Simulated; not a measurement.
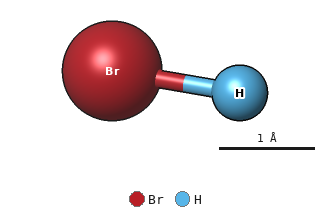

*The input geometry (ball-and-stick view, seen at a tilt).*

Bond lengths as drawn: Br–H 1.44 Å.

Geometry relaxation of HBr

- system: HBr
- method: RKS PBE0-D4/def2-TZVP

Figures and captions count atoms from 1; the log counts them from 0 in places.

**Input file**
```yaml
crystal:
  periodic: [false, false, false]
  atoms:
    - {symbol: Br, position_ang: [2.762963, -0.833103, -0.975782]}
    - {symbol: H, position_ang: [1.511861, -0.484659, -0.354696]}
basis:
  gaussian: {orbitals: def2-TZVP}
hamiltonian: {xc: pbe0, dispersion: d4}
relax: {f_tol: 0.005, max_steps: 200}
```

Launched with:
```bash
dft run in.yaml --threads 8 --pin off --events-out ev --progress --plain --max-ram 19148MiB
```

**Output**
```
Functional definition: PBE0
  name "PBE0"
  cite "Adamo & Barone, J. Chem. Phys. 110, 6158 (1999) doi:10.1063/1.478522"
  cite "Perdew, Burke & Ernzerhof, Phys. Rev. Lett. 77, 3865 (1996) doi:10.1103/PhysRevLett.77.3865"
  parent pbe
  parameter a = 0.25
  parameter kappa = 0.804
  parameter beta = 0.06672455060314922
  exchange = (1 - a)*pbe_x(kappa = kappa, mu = beta*pi^2/3) + a*exact_x
  correlation = pbe_c(beta = beta)
457 factors; their error is unknown
mean field evaluation 1: about -70054.0235 eV, gradient 6.5e0 eV
mean field evaluation 2: about -70054.0887 eV, gradient 3.7e0 eV
mean field evaluation 4: about -70054.1278 eV, gradient 6.9e-2 eV
mean field evaluation 8: about -70054.5682 eV, gradient 2.7e-3 eV
mean field -70054.56820190 eV, -2574.4578967281 hartree, gradient 1.2e-5 eV, S^2 0.000000; 0 other end points of the search recorded, 0 dependent functions left out
the calculation of the forces begins
reference -70054.56821920 eV, -2574.4578973637 hartree; 18, 18 occupied and 36, 36 virtual orbitals, 457 factors
relax step   1: F+E_penalty+E_count = -70054.57372752 eV  Δ(F+E_penalty+E_count) = +0.000e0 eV  max|allowed force component| = 4.109e-1 eV/Å  Δτ_max = 0.0000 Å  (23 SCF iters, accepted)
these checks for a lower state are left out or cut short: starts, cluster_reference, orbital_swaps, neighbouring_geometries, increment
457 factors; their error is unknown
mean field evaluation 16: about -70054.1321 eV, gradient 9.5e-4 eV
mean field -70054.57266332 eV, -2574.4580606820 hartree, gradient 9.2e-6 eV, S^2 0.000000; 0 other end points of the search recorded, 0 dependent functions left out
the calculation of the forces begins
reference -70054.57268060 eV, -2574.4580613170 hartree; 18, 18 occupied and 36, 36 virtual orbitals, 457 factors
relax step   2: F+E_penalty+E_count = -70054.57818364 eV  Δ(F+E_penalty+E_count) = -4.456e-3 eV  max|allowed force component| = 6.775e-2 eV/Å  Δτ_max = 0.0080 Å  (28 SCF iters, accepted)
these checks for a lower state are left out or cut short: starts, cluster_reference, orbital_swaps, neighbouring_geometries, increment
457 factors; their error is unknown
mean field -70054.57278214 eV, -2574.4580650489 hartree, gradient 9.1e-6 eV, S^2 0.000000; 0 other end points of the search recorded, 0 dependent functions left out
the calculation of the forces begins
reference -70054.57279942 eV, -2574.4580656838 hartree; 18, 18 occupied and 36, 36 virtual orbitals, 457 factors
relax step   3: F+E_penalty+E_count = -70054.57830145 eV  Δ(F+E_penalty+E_count) = -1.178e-4 eV  max|allowed force component| = 1.083e-3 eV/Å  Δτ_max = 0.0015 Å  (29 SCF iters, accepted)
457 factors; their error is unknown
mean field evaluation 32: about -70054.1322 eV, gradient 1.2e-4 eV
```

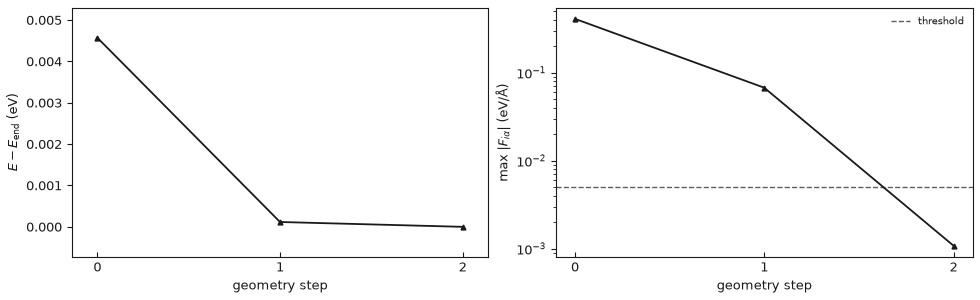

*Progress of the relaxation, step by step (the first geometry is step 0 here and step 1 in the log).*

The largest moves after the best rigid fit, 0.010 Å, are those of Br1 and H2. By element the largest moves are Br 0.010 Å, H 0.010 Å. Among the contacts that change: Br1–H2 1.440 → 1.420 Å. Over 2 geometry steps the energy falls by 0.005 eV. The largest force component goes from 0.41 to 0.0011 eV/Å. (Atoms are counted from 1 in the order of the input.)

```
mean field -70054.57278214 eV, -2574.4580650489 hartree, gradient 9.1e-6 eV, S^2 0.000000; 1 other end points of the search recorded, 0 dependent functions left out
the calculation of the forces begins
reference -70054.57279942 eV, -2574.4580656838 hartree; 18, 18 occupied and 36, 36 virtual orbitals, 457 factors
Total energy: -70054.57831872 eV, -2574.4582685145 hartree
Atom 0 at     2.754668    -0.830793    -0.971664 Å, force     0.001083    -0.000302    -0.000538 eV/Å
Atom 1 at     1.520156    -0.486969    -0.358814 Å, force    -0.001083     0.000302     0.000538 eV/Å
Dipole moment:    -0.172366     0.048005     0.085568 e Å
```

**Trajectory as extended XYZ (Å, eV, eV/Å), 3 frames, from step=1 to step=3**
```
2
Properties=species:S:1:pos:R:3:forces:R:3 step=1 energy=-70054.57373
Br    2.7630   -0.8331   -0.9758   -0.4109   0.1144   0.2040
H     1.5119   -0.4847   -0.3547    0.4109  -0.1144  -0.2040
2
Properties=species:S:1:pos:R:3:forces:R:3 step=2 energy=-70054.57818
Br    2.7560   -0.8312   -0.9723   -0.0677   0.0189   0.0336
H     1.5188   -0.4866   -0.3582    0.0677  -0.0189  -0.0336
2
Properties=species:S:1:pos:R:3:forces:R:3 step=3 energy=-70054.57830
Br    2.7547   -0.8308   -0.9717    0.0011  -0.0003  -0.0005
H     1.5202   -0.4870   -0.3588   -0.0011   0.0003   0.0005
```

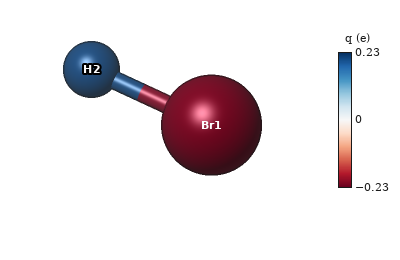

*Mulliken charges, as the colour of each atom (ball-and-stick view, seen at an oblique angle; atoms are numbered from 1 in the order of the input; Mulliken charges depend strongly on the basis).*

By element: Br −0.22 and H +0.22 e.

**Results in brief**

```json
{"quantity": "outcome", "value": "converged"}
{"quantity": "total energy", "value": "−70054.5783 eV"}
{"quantity": "mean-field energy", "value": "−70054.5728 eV"}
{"quantity": "dispersion energy", "value": "−0.0055 eV"}
{"quantity": "SCF solution under orbital rotations", "value": "stable"}
{"quantity": "largest force (length of the vector) at the end", "value": "0.001 eV/Å"}
{"quantity": "dipole moment", "value": "0.95 D"}
{"quantity": "hardware", "value": "8 threads of Intel Xeon, 31 GiB of memory available, shared host"}
{"quantity": "wall time", "value": "0.65 s (CPU time 2.9 s)"}
{"quantity": "peak memory", "value": "0.46 GiB"}
```
